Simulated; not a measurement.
Run report: CH₄ClInO₂, molecular dynamics (part 1 of 2)

- system: CH₄ClInO₂, SMILES O[CH2][In]([OH])[Cl]
- method: UKS revPBE-d3bjatm/def2-SVP

The geometry comes from this level: PBE0-D4/def2-TZVP.

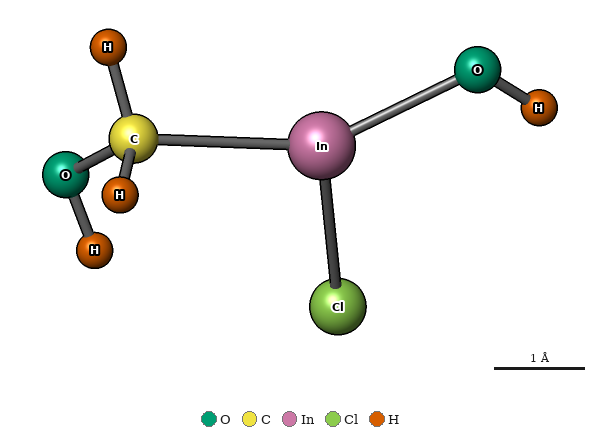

**Figure 1.** The input geometry (ball-and-stick view, seen at a tilt). Sticks mark near contacts.

## Input file
```yaml
crystal:
  periodic: [false, false, false]
  atoms:
    - {symbol: O, position_ang: [1.417031, -0.528727, -1.428102]}
    - {symbol: C, position_ang: [0.892914, -1.019203, -0.229739]}
    - {symbol: In, position_ang: [-0.719016, 0.275206, 0.421950]}
    - {symbol: O, position_ang: [-2.451255, 0.311557, 1.352753]}
    - {symbol: Cl, position_ang: [-0.104538, 2.445569, -0.329050]}
    - {symbol: H, position_ang: [1.637833, 0.403859, -1.328225]}
    - {symbol: H, position_ang: [1.630896, -1.067104, 0.578879]}
    - {symbol: H, position_ang: [0.511179, -2.022868, -0.411662]}
    - {symbol: H, position_ang: [-2.815035, 1.201710, 1.373186]}
basis:
  gaussian: {orbitals: def2-SVP}
magnetization: {spin_polarized: true, initial_magnetization: 0}
hamiltonian: {xc: {name: revPBE}, dispersion: d3bjatm}
md: {timestep: 2 fs, n_steps: 30, ensemble: nvt_nose_hoover, temperature: 700, initial_velocities: maxwell_boltzmann, seed: 152}
```

Run as:
```bash
dft run in.yaml --threads 4 --pin off --events-out ev --progress --plain --max-ram 10444MiB
```

## Output
```
Functional definition: revPBE
  name "revPBE"
  cite "Zhang & Yang, Phys. Rev. Lett. 80, 890 (1998) doi:10.1103/PhysRevLett.80.890"
  cite "Perdew, Burke & Ernzerhof, Phys. Rev. Lett. 77, 3865 (1996) doi:10.1103/PhysRevLett.77.3865"
  parameter kappa = 1.245
  parameter beta = 0.06672455060314922
  exchange = pbe_x(kappa = kappa, mu = beta*pi^2/3)
  correlation = pbe_c(beta = beta)
1187 factors; their error is unknown
mean field evaluation 1: about -22869.7108 eV, gradient 5.7e1 eV
mean field evaluation 2: about -22764.5314 eV, gradient 1.4e2 eV
mean field evaluation 4: about -22882.2354 eV, gradient 1.5e1 eV
mean field evaluation 8: about -22883.3594 eV, gradient 2.2e-1 eV
mean field evaluation 16: about -22883.3177 eV, gradient 3.7e-4 eV
mean field -22883.31774409 eV, -840.9464162255 hartree, gradient 4.1e-5 eV, S^2 0.000000; 0 other end points of the search recorded, 0 dependent functions left out
the calculation of the forces begins
reference -22883.31780239 eV, -840.9464183678 hartree; 32, 32 occupied and 74, 74 virtual orbitals, 1187 factors
md step     0: t =     0.00 fs  T =   700.0 K  F+E_penalty+E_count = -22883.74534615 eV  E_kin = 0.633374 eV  conserved = -22883.11197216 eV  (30 SCF iters)
these checks for a lower state are left out or cut short: starts, cluster_reference, orbital_swaps, neighbouring_geometries, increment
1187 factors; their error is unknown
mean field -22883.11173601 eV, -840.9388455682 hartree, gradient 1.7e-5 eV, S^2 0.000000; 0 other end points of the search recorded, 0 dependent functions left out
the calculation of the forces begins
reference -22883.11179459 eV, -840.9388477210 hartree; 32, 32 occupied and 74, 74 virtual orbitals, 1187 factors
md step     1: t =     2.00 fs  T =   561.4 K  F+E_penalty+E_count = -22883.53972018 eV  E_kin = 0.507962 eV  conserved = -22883.03176845 eV  (32 SCF iters, 5 dispersion substeps)
[... from here on the SCF iterations and repeated set-up lines of each step are left out, up to the last step ...]
md step     2: t =     4.00 fs  T =   602.2 K  F+E_penalty+E_count = -22883.63267488 eV  E_kin = 0.544896 eV  conserved = -22883.08786953 eV  (32 SCF iters, 5 dispersion substeps)
md step     3: t =     6.00 fs  T =   463.6 K  F+E_penalty+E_count = -22883.46330786 eV  E_kin = 0.419460 eV  conserved = -22883.04407611 eV  (31 SCF iters, 5 dispersion substeps)
md step     4: t =     8.00 fs  T =   489.0 K  F+E_penalty+E_count = -22883.51899492 eV  E_kin = 0.442464 eV  conserved = -22883.07699101 eV  (32 SCF iters, 5 dispersion substeps)
md step     5: t =    10.00 fs  T =   532.5 K  F+E_penalty+E_count = -22883.52910098 eV  E_kin = 0.481798 eV  conserved = -22883.04812345 eV  (32 SCF iters, 5 dispersion substeps)
md step     6: t =    12.00 fs  T =   497.4 K  F+E_penalty+E_count = -22883.48549262 eV  E_kin = 0.450067 eV  conserved = -22883.03670274 eV  (33 SCF iters, 5 dispersion substeps)
md step     7: t =    14.00 fs  T =   483.3 K  F+E_penalty+E_count = -22883.48216191 eV  E_kin = 0.437318 eV  conserved = -22883.04665894 eV  (32 SCF iters, 5 dispersion substeps)
md step     8: t =    16.00 fs  T =   531.7 K  F+E_penalty+E_count = -22883.55461542 eV  E_kin = 0.481123 eV  conserved = -22883.07597681 eV  (32 SCF iters, 5 dispersion substeps)
md step     9: t =    18.00 fs  T =   441.7 K  F+E_penalty+E_count = -22883.38059196 eV  E_kin = 0.399683 eV  conserved = -22882.98412711 eV  (32 SCF iters, 5 dispersion substeps)
md step    10: t =    20.00 fs  T =   609.0 K  F+E_penalty+E_count = -22883.60341405 eV  E_kin = 0.551080 eV  conserved = -22883.05647656 eV  (33 SCF iters, 5 dispersion substeps)
md step    11: t =    22.00 fs  T =   507.8 K  F+E_penalty+E_count = -22883.45698890 eV  E_kin = 0.459501 eV  conserved = -22883.00268328 eV  (32 SCF iters, 5 dispersion substeps)
md step    12: t =    24.00 fs  T =   608.5 K  F+E_penalty+E_count = -22883.60986251 eV  E_kin = 0.550576 eV  conserved = -22883.06564003 eV  (32 SCF iters, 5 dispersion substeps)
md step    13: t =    26.00 fs  T =   516.7 K  F+E_penalty+E_count = -22883.43337302 eV  E_kin = 0.467498 eV  conserved = -22882.97346451 eV  (33 SCF iters, 5 dispersion substeps)
md step    14: t =    28.00 fs  T =   509.2 K  F+E_penalty+E_count = -22883.47990495 eV  E_kin = 0.460743 eV  conserved = -22883.02797727 eV  (32 SCF iters, 5 dispersion substeps)
md step    15: t =    30.00 fs  T =   438.0 K  F+E_penalty+E_count = -22883.38557006 eV  E_kin = 0.396285 eV  conserved = -22882.99933399 eV  (33 SCF iters, 5 dispersion substeps)
md step    16: t =    32.00 fs  T =   508.1 K  F+E_penalty+E_count = -22883.49498832 eV  E_kin = 0.459703 eV  conserved = -22883.04669815 eV  (33 SCF iters, 5 dispersion substeps)
md step    17: t =    34.00 fs  T =   372.4 K  F+E_penalty+E_count = -22883.27888822 eV  E_kin = 0.336929 eV  conserved = -22882.95474234 eV  (34 SCF iters, 5 dispersion substeps)
md step    18: t =    36.00 fs  T =   471.6 K  F+E_penalty+E_count = -22883.47186454 eV  E_kin = 0.426725 eV  conserved = -22883.05938363 eV  (34 SCF iters, 5 dispersion substeps)
md step    19: t =    38.00 fs  T =   289.1 K  F+E_penalty+E_count = -22883.23971996 eV  E_kin = 0.261565 eV  conserved = -22882.99381784 eV  (34 SCF iters, 5 dispersion substeps)
md step    20: t =    40.00 fs  T =   357.2 K  F+E_penalty+E_count = -22883.34412851 eV  E_kin = 0.323178 eV  conserved = -22883.03796476 eV  (34 SCF iters, 5 dispersion substeps)
md step    21: t =    42.00 fs  T =   274.0 K  F+E_penalty+E_count = -22883.21749905 eV  E_kin = 0.247886 eV  conserved = -22882.98806889 eV  (35 SCF iters, 5 dispersion substeps)
md step    22: t =    44.00 fs  T =   315.9 K  F+E_penalty+E_count = -22883.32912885 eV  E_kin = 0.285795 eV  conserved = -22883.06328025 eV  (34 SCF iters, 5 dispersion substeps)
md step    23: t =    46.00 fs  T =   266.4 K  F+E_penalty+E_count = -22883.24465269 eV  E_kin = 0.241014 eV  conserved = -22883.02518295 eV  (34 SCF iters, 5 dispersion substeps)
md step    24: t =    48.00 fs  T =   298.8 K  F+E_penalty+E_count = -22883.29459265 eV  E_kin = 0.270396 eV  conserved = -22883.04743386 eV  (35 SCF iters, 5 dispersion substeps)
md step    25: t =    50.00 fs  T =   236.1 K  F+E_penalty+E_count = -22883.20209925 eV  E_kin = 0.213658 eV  conserved = -22883.01340532 eV  (35 SCF iters, 5 dispersion substeps)
md step    26: t =    52.00 fs  T =   318.5 K  F+E_penalty+E_count = -22883.34902009 eV  E_kin = 0.288189 eV  conserved = -22883.08773858 eV  (35 SCF iters, 5 dispersion substeps)
md step    27: t =    54.00 fs  T =   284.6 K  F+E_penalty+E_count = -22883.27487496 eV  E_kin = 0.257513 eV  conserved = -22883.04652049 eV  (34 SCF iters, 5 dispersion substeps)
md step    28: t =    56.00 fs  T =   335.4 K  F+E_penalty+E_count = -22883.32325571 eV  E_kin = 0.303492 eV  conserved = -22883.05139214 eV  (35 SCF iters, 5 dispersion substeps)
md step    29: t =    58.00 fs  T =   343.4 K  F+E_penalty+E_count = -22883.34134323 eV  E_kin = 0.310713 eV  conserved = -22883.06511668 eV  (35 SCF iters, 5 dispersion substeps)
these checks for a lower state are left out or cut short: starts, cluster_reference, orbital_swaps, neighbouring_geometries, increment
1187 factors; their error is unknown
mean field -22882.93579304 eV, -840.9323797834 hartree, gradient 2.3e-5 eV, S^2 0.000000; 0 other end points of the search recorded, 0 dependent functions left out
the calculation of the forces begins
reference -22882.93585223 eV, -840.9323819585 hartree; 32, 32 occupied and 74, 74 virtual orbitals, 1187 factors
1187 factors; their error is unknown
mean field evaluation 256: about -22882.8518 eV, gradient 4.5e0 eV
mean field -22882.93579304 eV, -840.9323797834 hartree, gradient 2.3e-5 eV, S^2 0.000000; 1 other end points of the search recorded, 0 dependent functions left out
the calculation of the forces begins
reference -22882.93585223 eV, -840.9323819585 hartree; 32, 32 occupied and 74, 74 virtual orbitals, 1187 factors
md step    30: t =    60.00 fs  T =   332.3 K  F+E_penalty+E_count = -22883.33481915 eV  E_kin = 0.300692 eV  conserved = -22883.07161214 eV  (33 SCF iters, 5 dispersion substeps)
```

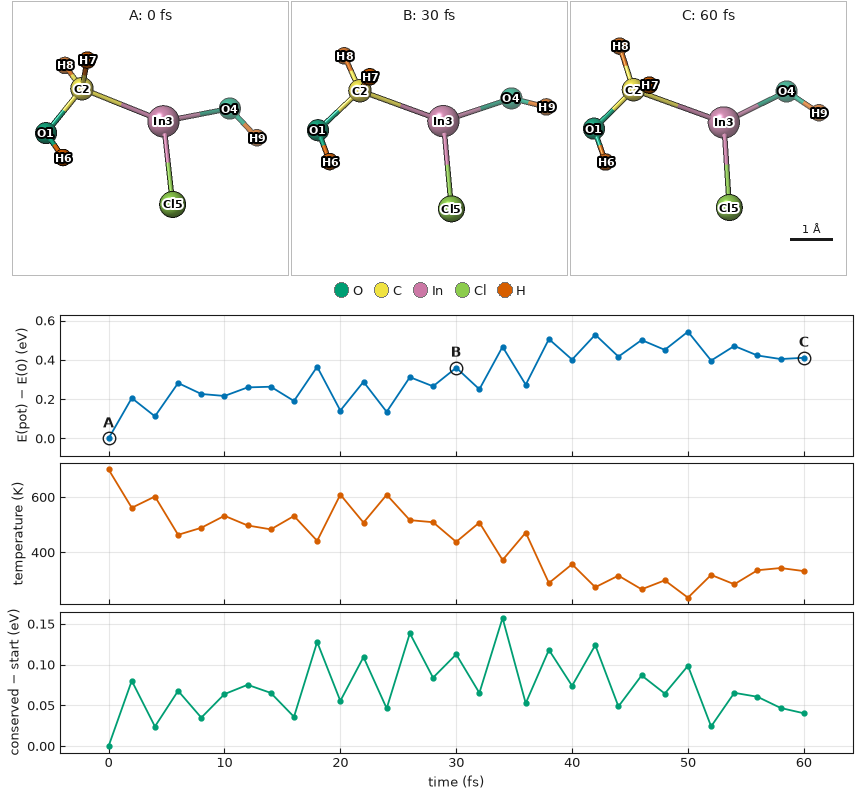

**Figure 2.** Frames of the molecular dynamics (ball-and-stick, seen at a tilt) above the curves, on which the letters mark them. The trajectory kept here has 31 frames over 60 fs. The temperature starts at 700 K, ranges from 236 to 700 K and averages 340 K over the second half. The potential energy ends 0.411 eV above its first value. The conserved quantity stays within 0.16 eV. After an unweighted best fit of the last frame on the first, the root-mean-square displacement is 0.36 Å, and Cl5 has moved furthest (0.59 Å).

```
Total energy: -22883.33487834 eV, -840.9470458975 hartree
Atom 0 at     1.482796    -0.788944    -1.545141 Å, force     0.155044    -0.437665    -0.747770 eV/Å
Atom 1 at     1.283837    -0.917844    -0.219476 Å, force     0.287901    -0.091822     2.569507 eV/Å
Atom 2 at    -0.826850     0.311244     0.411310 Å, force     1.366365    -0.415660    -0.215162 eV/Å
Atom 3 at    -2.505639     0.004138     1.539430 Å, force     0.542125    -1.108773    -0.486429 eV/Å
Atom 4 at     0.073744     2.546221    -0.342583 Å, force    -0.341039    -0.478920     0.125611 eV/Å
Atom 5 at     1.624927     0.149796    -1.723927 Å, force     0.095541     0.645286    -0.221507 eV/Å
Atom 6 at     2.025857    -0.324351     0.475278 Å, force    -1.082773    -0.628986    -0.977203 eV/Å
Atom 7 at     1.300793    -2.017379     0.118573 Å, force    -0.370677     1.143950    -0.505091 eV/Å
Atom 8 at    -2.812393     0.864540     1.802592 Å, force    -0.652488     1.372590     0.458044 eV/Å
Dipole moment:     0.225295    -0.266419     0.059818 e Å
```

## Trajectory as extended XYZ (Å, eV, eV/Å), 22 of the 31 frames kept, from step=0 to step=30
```
9
Properties=species:S:1:pos:R:3:forces:R:3 step=0 time_fs=0.0 energy=-22883.74535 temperature=700.0
O     1.4170   -0.5287   -1.4281   -0.0972  -0.5832  -0.5234
C     0.8929   -1.0192   -0.2297    0.2752   0.2124  -0.3707
In   -0.7190    0.2752    0.4219    0.3443  -0.2813  -0.1067
O    -2.4513    0.3116    1.3528   -0.7217  -0.7669   0.5405
Cl   -0.1045    2.4456   -0.3291    0.2090   0.5772  -0.2349
H     1.6378    0.4039   -1.3282    0.1602   0.6906   0.1853
H     1.6309   -1.0671    0.5789    0.3518  -0.0301   0.5575
H     0.5112   -2.0229   -0.4117   -0.2576  -0.5749  -0.0423
H    -2.8150    1.2017    1.3732   -0.2641   0.7560  -0.0054
9
Properties=species:S:1:pos:R:3:forces:R:3 step=1 time_fs=2.0 energy=-22883.53972 temperature=561.4
O     1.4244   -0.5439   -1.4333   -0.1915  -0.2395  -0.6182
C     0.8834   -1.0015   -0.2248    0.9286   2.1385  -0.6708
In   -0.7238    0.2735    0.4232    0.5441  -0.0137  -0.3306
O    -2.4407    0.3011    1.3479   -0.2920  -2.5050   0.4439
Cl   -0.0963    2.4546   -0.3315    0.1604   0.4223  -0.1635
H     1.6560    0.3906   -1.3444    0.1267   0.5260   0.1218
H     1.6312   -0.9913    0.5487    0.6993  -0.1142   1.2121
H     0.5537   -1.9677   -0.3919   -1.0161  -2.7055  -0.2377
H    -2.7878    1.1575    1.4508   -0.9596   2.4911   0.2429
9
Properties=species:S:1:pos:R:3:forces:R:3 step=3 time_fs=6.0 energy=-22883.46331 temperature=463.6
O     1.4383   -0.5731   -1.4477   -0.0836   0.9434  -0.2606
C     0.8742   -0.9534   -0.2206    1.5258  -2.2459  -0.0311
In   -0.7329    0.2701    0.4252    0.8499   0.5456  -0.7180
O    -2.4264    0.2712    1.3433   -2.6433   1.9838   1.6932
Cl   -0.0794    2.4740   -0.3370    0.0800   0.1655  -0.0488
H     1.6951    0.3827   -1.3687   -0.1917  -0.5588  -0.0992
H     1.6791   -0.8586    0.5987   -0.9078  -0.4222  -0.3532
H     0.5550   -2.0758   -0.3593    0.4491   1.6591   0.5523
H    -2.7816    1.2086    1.6093    0.9216  -2.0706  -0.7347
9
Properties=species:S:1:pos:R:3:forces:R:3 step=4 time_fs=8.0 energy=-22883.51899 temperature=489.0
O     1.4451   -0.5844   -1.4562   -0.4282  -0.1409  -0.0705
C     0.8764   -0.9371   -0.2194    1.5787  -2.4119   0.0964
In   -0.7370    0.2687    0.4258    0.8378   0.7130  -0.8155
O    -2.4283    0.2626    1.3466   -1.6254  -0.5000   0.9397
Cl   -0.0707    2.4840   -0.3398    0.0207   0.0319   0.0141
H     1.7040    0.3465   -1.3854    0.1112   0.5095  -0.0727
H     1.6651   -0.8136    0.6190   -0.8724  -0.4280  -0.5445
H     0.5700   -2.0719   -0.3162    0.4648   1.7760   0.4303
H    -2.7307    1.1291    1.6527   -0.0873   0.4502   0.0228
9
Properties=species:S:1:pos:R:3:forces:R:3 step=6 time_fs=12.0 energy=-22883.48549 temperature=497.4
O     1.4553   -0.6083   -1.4731   -0.1310   0.5913   0.3414
C     0.8952   -0.9228   -0.2169    1.0232   1.6102  -0.9400
In   -0.7444    0.2665    0.4263    0.7584   0.9272  -0.9410
O    -2.4415    0.2355    1.3571   -1.9129   1.2236   1.6438
Cl   -0.0534    2.5040   -0.3454   -0.0612  -0.1912   0.1088
H     1.7364    0.3389   -1.4269   -0.1857  -0.4223  -0.0823
H     1.5668   -0.7641    0.6165    0.9264   0.1691   0.7690
H     0.6342   -1.9266   -0.1929   -0.7602  -2.6602  -0.1473
H    -2.6720    1.1227    1.7867    0.3430  -1.2476  -0.7522
```

Timing: the run behind this (9 atoms in its input) took 55 s (wall time) on 4 threads of Arm Neoverse V2. The host was shared, and the program was a development build.
